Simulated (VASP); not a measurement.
Run report: NbRh, geometry relaxation (part 1 of 3)

The run: geometry relaxation of NbRh (Pmma, 4 atoms in the cell). Method and program: Kohn-Sham DFT of a periodic cell, PBE, VASP PAW PBE potentials, recommended, no spin polarisation (VASP 6.6.1).

The structure derives from an entry of the Crystallography Open Database. It belongs to a series of runs on one base structure; here: strain = 0.04.

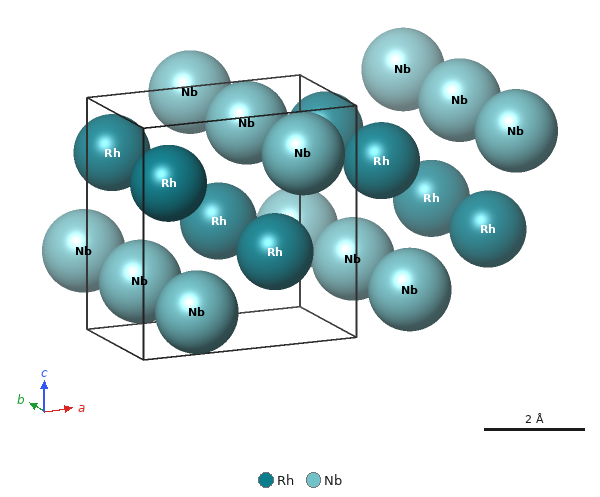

Figure 1. The starting structure (spheres-only view of the cell of the calculation, repeated 2 × 2 × 1, seen slightly off an axis).

INCAR
```
SYSTEM = NbRh
ALGO = Normal
EDIFF = 1E-6
EDIFFG = -0.01
ENCUT = 520
GGA = PE
IBRION = 2
ISIF = 2
ISMEAR = -1
LASPH = .True.
LCHARG = .False.
LREAL = .False.
LWAVE = .False.
NELM = 60
NSW = 40
PREC = Accurate
SIGMA = 0.05
```

KPOINTS
```
k-points
0
Gamma
  5 7 5
  0 0 0
```

POSCAR
```
NbRh
1.0
    4.6904000000      0.0000000000      0.0000000000
    0.0000000000      2.8130000000      0.0000000000
    0.0000000000      0.0000000000      4.8080000000
Rh Nb
2 2
Direct
    0.7500000000      0.5000000000      0.3280000000
    0.2500000000      0.5000000000      0.6720000000
    0.7500000000      0.0000000000      0.8180000000
    0.2500000000      0.0000000000      0.1820000000
```

Run on 1 thread of Intel Xeon (Granite Rapids), 192 GiB of memory available, shared host.

Launch command:
```bash
cat potpaw_PBE.64/Rh_pv/POTCAR potpaw_PBE.64/Nb_sv/POTCAR > POTCAR
mpirun -np 1 vasp_std > vasp.out
```

OSZICAR
```
N       E                     dE             d eps       ncg     rms          rms(c)
DAV:   1     0.745603369304E+03    0.74560E+03   -0.33957E+04  2376   0.188E+03
DAV:   2     0.802876599891E+01   -0.73757E+03   -0.72832E+03  2573   0.689E+02
DAV:   3    -0.357832092026E+02   -0.43812E+02   -0.42745E+02  4263   0.137E+02
DAV:   4    -0.383421840411E+02   -0.25590E+01   -0.25358E+01  3366   0.274E+01
DAV:   5    -0.384860836713E+02   -0.14390E+00   -0.14349E+00  4088   0.644E+00    0.146E+01
DAV:   6    -0.365692922564E+02    0.19168E+01   -0.48642E+00  3230   0.169E+01    0.463E+00
DAV:   7    -0.364203822113E+02    0.14891E+00   -0.12930E+00  4344   0.757E+00    0.179E+00
DAV:   8    -0.364274472471E+02   -0.70650E-02   -0.63374E-02  3492   0.167E+00    0.896E-01
DAV:   9    -0.364340488838E+02   -0.66016E-02   -0.63516E-02  3648   0.169E+00    0.632E-01
DAV:  10    -0.364292665202E+02    0.47824E-02   -0.30684E-02  3308   0.105E+00    0.774E-02
DAV:  11    -0.364293266946E+02   -0.60174E-04   -0.13997E-03  3464   0.231E-01    0.363E-02
DAV:  12    -0.364293376592E+02   -0.10965E-04   -0.10052E-04  3733   0.856E-02    0.173E-02
DAV:  13    -0.364293319347E+02    0.57245E-05   -0.71592E-06  3200   0.242E-02    0.532E-03
DAV:  14    -0.364293317337E+02    0.20097E-06   -0.56386E-07  2011   0.638E-03
   1 F= -.36429332E+02 E0= -.36408945E+02  d E =-.364293E+02
       N       E                     dE             d eps       ncg     rms          rms(c)
DAV:   1    -0.362861028760E+02    0.14323E+00   -0.20405E+01  3025   0.589E+01    0.782E-01
DAV:   2    -0.364752084245E+02   -0.18911E+00   -0.20119E+00  2384   0.121E+01    0.328E-01
DAV:   3    -0.364803275064E+02   -0.51191E-02   -0.73810E-02  3892   0.202E+00    0.266E-01
DAV:   4    -0.364792414377E+02    0.10861E-02   -0.36268E-03  2917   0.443E-01    0.104E-01
DAV:   5    -0.364792283540E+02    0.13084E-04   -0.12267E-03  4187   0.265E-01    0.668E-02
DAV:   6    -0.364791758240E+02    0.52530E-04   -0.36689E-04  3545   0.124E-01    0.262E-02
DAV:   7    -0.364791805527E+02   -0.47287E-05   -0.27770E-05  3350   0.425E-02    0.781E-03
DAV:   8    -0.364791806321E+02   -0.79355E-07   -0.27185E-06  2217   0.142E-02
   2 F= -.36479181E+02 E0= -.36459637E+02  d E =-.498489E-01
       N       E                     dE             d eps       ncg     rms          rms(c)
DAV:   1    -0.360337847987E+02    0.44540E+00   -0.48349E+01  3012   0.906E+01    0.125E+00
DAV:   2    -0.365014435258E+02   -0.46766E+00   -0.49802E+00  2381   0.190E+01    0.524E-01
DAV:   3    -0.365138190395E+02   -0.12376E-01   -0.18436E-01  3868   0.328E+00    0.421E-01
DAV:   4    -0.365121903766E+02    0.16287E-02   -0.84882E-03  3208   0.589E-01    0.304E-01
DAV:   5    -0.365108943631E+02    0.12960E-02   -0.56438E-03  3102   0.585E-01    0.933E-02
DAV:   6    -0.365108955258E+02   -0.11626E-05   -0.85448E-04  3736   0.216E-01    0.424E-02
DAV:   7    -0.365109074660E+02   -0.11940E-04   -0.59214E-05  3522   0.571E-02    0.153E-02
DAV:   8    -0.365109087258E+02   -0.12598E-05   -0.77794E-06  2955   0.181E-02    0.543E-03
DAV:   9    -0.365109085602E+02    0.16560E-06   -0.11884E-06  1754   0.110E-02
   3 F= -.36510909E+02 E0= -.36490257E+02  d E =-.815768E-01
       N       E                     dE             d eps       ncg     rms          rms(c)
DAV:   1    -0.364998594825E+02    0.11049E-01   -0.12763E+00  3041   0.148E+01    0.196E-01
DAV:   2    -0.365113947217E+02   -0.11535E-01   -0.12289E-01  2387   0.299E+00    0.828E-02
DAV:   3    -0.365117078547E+02   -0.31313E-03   -0.46286E-03  3867   0.493E-01    0.674E-02
DAV:   4    -0.365116586099E+02    0.49245E-04   -0.23969E-04  3165   0.112E-01    0.416E-02
DAV:   5    -0.365116339250E+02    0.24685E-04   -0.14472E-04  3175   0.898E-02    0.124E-02
DAV:   6    -0.365116340325E+02   -0.10749E-06   -0.17691E-05  3340   0.297E-02    0.601E-03
DAV:   7    -0.365116343286E+02   -0.29609E-06   -0.10967E-06  1794   0.962E-03
   4 F= -.36511634E+02 E0= -.36491080E+02  d E =-.823026E-01
       N       E                     dE             d eps       ncg     rms          rms(c)
DAV:   1    -0.364938845712E+02    0.17749E-01   -0.37342E+00  2560   0.177E+01    0.314E-01
DAV:   2    -0.365173438105E+02   -0.23459E-01   -0.24265E-01  2436   0.438E+00    0.246E-01
DAV:   3    -0.365179173903E+02   -0.57358E-03   -0.14683E-02  3949   0.813E-01    0.166E-01
DAV:   4    -0.365177199451E+02    0.19745E-03   -0.78779E-04  3023   0.210E-01    0.117E-01
DAV:   5    -0.365176284359E+02    0.91509E-04   -0.43460E-04  3586   0.196E-01    0.307E-02
DAV:   6    -0.365176322593E+02   -0.38234E-05   -0.66240E-05  3171   0.572E-02    0.941E-03
DAV:   7    -0.365176326654E+02   -0.40614E-06   -0.65606E-06  3277   0.186E-02
   5 F= -.36517633E+02 E0= -.36496815E+02  d E =-.599834E-02
       N       E                     dE             d eps       ncg     rms          rms(c)
DAV:   1    -0.365171943258E+02    0.43793E-03   -0.87684E-02  2568   0.271E+00    0.455E-02
DAV:   2    -0.365177419460E+02   -0.54762E-03   -0.56506E-03  2474   0.665E-01    0.365E-02
DAV:   3    -0.365177544958E+02   -0.12550E-04   -0.31978E-04  3975   0.122E-01    0.241E-02
DAV:   4    -0.365177498440E+02    0.46518E-05   -0.19975E-05  2776   0.345E-02    0.160E-02
DAV:   5    -0.365177483404E+02    0.15036E-05   -0.87339E-06  3392   0.280E-02    0.438E-03
DAV:   6    -0.365177484585E+02   -0.11807E-06   -0.11832E-06  1735   0.835E-03
   6 F= -.36517748E+02 E0= -.36496889E+02  d E =-.611413E-02
       N       E                     dE             d eps       ncg     rms          rms(c)
DAV:   1    -0.365177348570E+02    0.13483E-04   -0.19922E-03  2571   0.408E-01    0.673E-03
DAV:   2    -0.365177473863E+02   -0.12529E-04   -0.12856E-04  2513   0.100E-01    0.533E-03
DAV:   3    -0.365177475558E+02   -0.16953E-06   -0.64974E-06  2800   0.185E-02
   7 F= -.36517748E+02 E0= -.36496881E+02  d E =-.611323E-02
       N       E                     dE             d eps       ncg     rms          rms(c)
DAV:   1    -0.365175723728E+02    0.17501E-03   -0.21863E-02  3099   0.193E+00    0.269E-02
DAV:   2    -0.365177688982E+02   -0.19653E-03   -0.21042E-03  2405   0.394E-01    0.113E-02
DAV:   3    -0.365177742058E+02   -0.53077E-05   -0.79547E-05  3855   0.643E-02    0.914E-03
DAV:   4    -0.365177735654E+02    0.64047E-06   -0.41224E-06  2451   0.145E-02
   8 F= -.36517774E+02 E0= -.36496928E+02  d E =-.260096E-04
```

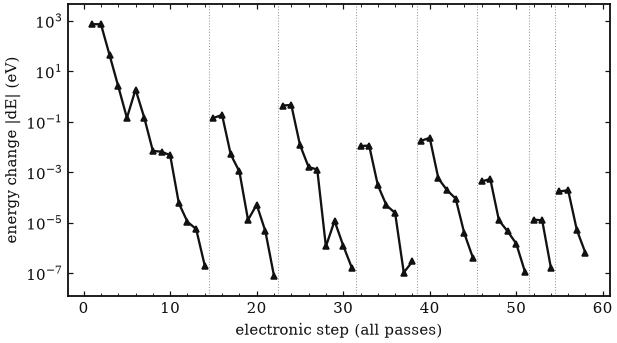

Figure 2. Convergence of the self-consistent field: energy change |dE| against the electronic step. Each stretch between dotted lines is the SCF of one geometry step of a relaxation. The 8 ionic steps take 3 to 14 electronic steps each. The density is held fixed in the first few steps, and dE rises again when its update begins.

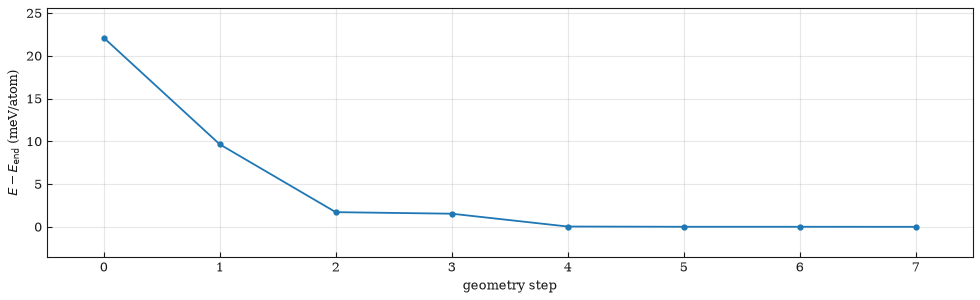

Figure 3. Progress of the relaxation, step by step (steps are counted from 0).

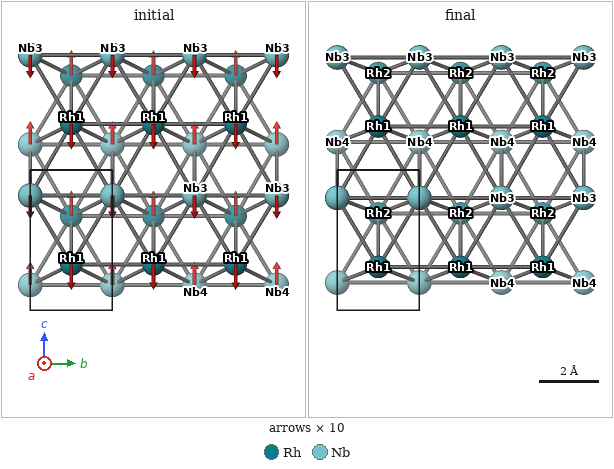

Figure 4. Before (left) and after (right) the relaxation, at one scale (ball-and-stick view of the cell of the calculation, repeated 1 × 3 × 2, along the a axis). The red arrows give the displacements, magnified 10 times. The largest moves, 0.088 Å, are those of Rh1 and Rh2. Largest moves by element: Rh 0.088 Å, Nb 0.080 Å. The cell stays as it was. Distances before and after: Rh1–Rh2 2.870 → 2.974 Å, Nb3–Nb4 2.926 → 3.025 Å, Rh1–Nb4 2.823 → 2.786 Å, Rh1–Nb3 2.827 → 2.820 Å. The space group stays Pmma (No. 51). The energy falls by 22.1 meV per atom in 7 geometry steps. The largest force component goes from 0.68 to 0.0091 eV/Å. (Atoms are counted from 1 in the order of the input.)

Parts of OUTCAR
```
SYSTEM = NbRh
   EDIFF = 1E-6
   EDIFFG = -0.01
   ENCUT = 520
   GGA = PE
   IBRION = 2
   ISIF = 2
   ISMEAR = -1
   LASPH = .True.
   LREAL = .False.
   NELM = 60
   NSW = 40
   PREC = Accurate

 ion  position               nearest neighbor table
   1  0.750  0.500  0.328-   3 2.74   3 2.74   4 2.82   4 2.82   4 2.82   4 2.82   3 2.83   3 2.83
                             2 2.87   2 2.87
   2  0.250  0.500  0.672-   4 2.74   4 2.74   3 2.82   3 2.82   3 2.82   3 2.82   4 2.83   4 2.83
                             1 2.87   1 2.87
   3  0.750  0.000  0.818-   1 2.74   1 2.74   2 2.82   2 2.82   2 2.82   2 2.82   1 2.83   1 2.83
                             4 2.93   4 2.93
   4  0.250  0.000  0.182-   2 2.74   2 2.74   1 2.82   1 2.82   1 2.82   1 2.82   2 2.83   2 2.83
                             3 2.93   3 2.93

  LATTYP: Found a simple orthorhombic cell.
 ALAT       =     2.8130000000
 B/A-ratio  =     1.6674013509
 C/A-ratio  =     1.7092072520

  Lattice vectors:

 A1 = (   0.0000000000,  -2.8130000000,   0.0000000000)
 A2 = (   4.6904000000,   0.0000000000,   0.0000000000)
 A3 = (   0.0000000000,   0.0000000000,   4.8080000000)

Analysis of symmetry for initial positions (statically):
=====================================================================
 Subroutine PRICEL returns:
 Original cell was already a primitive cell.

 Routine SETGRP: Setting up the symmetry group for a
 simple orthorhombic supercell.

 Subroutine GETGRP returns: Found  8 space group operations
 (whereof  4 operations were pure point group operations)
 out of a pool of  8 trial point group operations.

The static configuration has the point symmetry C_2h.
 The point group associated with its full space group is D_2h.

Analysis of symmetry for dynamics (positions and initial velocities):
=====================================================================
 Subroutine PRICEL returns:
 Original cell was already a primitive cell.

 Routine SETGRP: Setting up the symmetry group for a
 simple orthorhombic supercell.

 Subroutine GETGRP returns: Found  8 space group operations
 (whereof  4 operations were pure point group operations)
 out of a pool of  8 trial point group operations.

The dynamic configuration has the point symmetry C_2h.
 The point group associated with its full space group is D_2h.

 Subroutine INISYM returns: Found  8 space group operations
 (whereof  4 operations are pure point group operations),
 and found     1 'primitive' translations

----------------------------------------------------------------------------------------

                                     Primitive cell

  volume of cell :      63.4372

  direct lattice vectors                    reciprocal lattice vectors
     4.690400000  0.000000000  0.000000000     0.213201433  0.000000000  0.000000000
     0.000000000  2.813000000  0.000000000     0.000000000  0.355492357  0.000000000
     0.000000000  0.000000000  4.808000000     0.000000000  0.000000000  0.207986689

  length of vectors
     4.690400000  2.813000000  4.808000000     0.213201433  0.355492357  0.207986689

  position of ions in fractional coordinates (direct lattice)
     0.750000000  0.500000000  0.328000000
     0.250000000  0.500000000  0.672000000
     0.750000000  0.000000000  0.818000000
     0.250000000  0.000000000  0.182000000

  ion indices of the primitive-cell ions
   primitive index   ion index
                 1           1
                 2           2
                 3           3
                 4           4

----------------------------------------------------------------------------------------

 KPOINTS: k-points

Automatic generation of k-mesh.
 Grid dimensions read from file:
 generate k-points for:    5    7    5

 Generating k-lattice:

  Cartesian coordinates                     Fractional coordinates (reciprocal lattice)
     0.042640287  0.000000000  0.000000000     0.200000000  0.000000000  0.000000000
     0.000000000  0.050784622  0.000000000     0.000000000  0.142857143  0.000000000
     0.000000000  0.000000000  0.041597338     0.000000000  0.000000000  0.200000000

  Length of vectors
     0.042640287  0.050784622  0.041597338

  Shift w.r.t. Gamma in fractional coordinates (k-lattice)
     0.000000000  0.000000000  0.000000000

 Subroutine IBZKPT returns following result:
 ===========================================

 Found     36 irreducible k-points:

 Following reciprocal coordinates:
            Coordinates               Weight
  0.000000  0.000000  0.000000      1.000000
  0.200000  0.000000  0.000000      2.000000
  0.400000  0.000000  0.000000      2.000000
  0.000000  0.142857  0.000000      2.000000
  0.200000  0.142857  0.000000      4.000000
  0.400000  0.142857  0.000000      4.000000
  0.000000  0.285714  0.000000      2.000000
  0.200000  0.285714  0.000000      4.000000
  0.400000  0.285714  0.000000      4.000000
  0.000000  0.428571  0.000000      2.000000
  0.200000  0.428571  0.000000      4.000000
  0.400000  0.428571  0.000000      4.000000
  0.000000  0.000000  0.200000      2.000000
  0.200000  0.000000  0.200000      4.000000
  0.400000  0.000000  0.200000      4.000000
  0.000000  0.142857  0.200000      4.000000
  0.200000  0.142857  0.200000      8.000000
  0.400000  0.142857  0.200000      8.000000
  0.000000  0.285714  0.200000      4.000000
  0.200000  0.285714  0.200000      8.000000
  0.400000  0.285714  0.200000      8.000000
  0.000000  0.428571  0.200000      4.000000
  0.200000  0.428571  0.200000      8.000000
  0.400000  0.428571  0.200000      8.000000
 [... further k-points ...]
```

Cost: the PBE relaxation behind this (4 atoms in its input) took 2.2 min of wall time on one MPI rank of Intel Xeon 6975P-C (Granite Rapids). The machine was shared with other jobs.
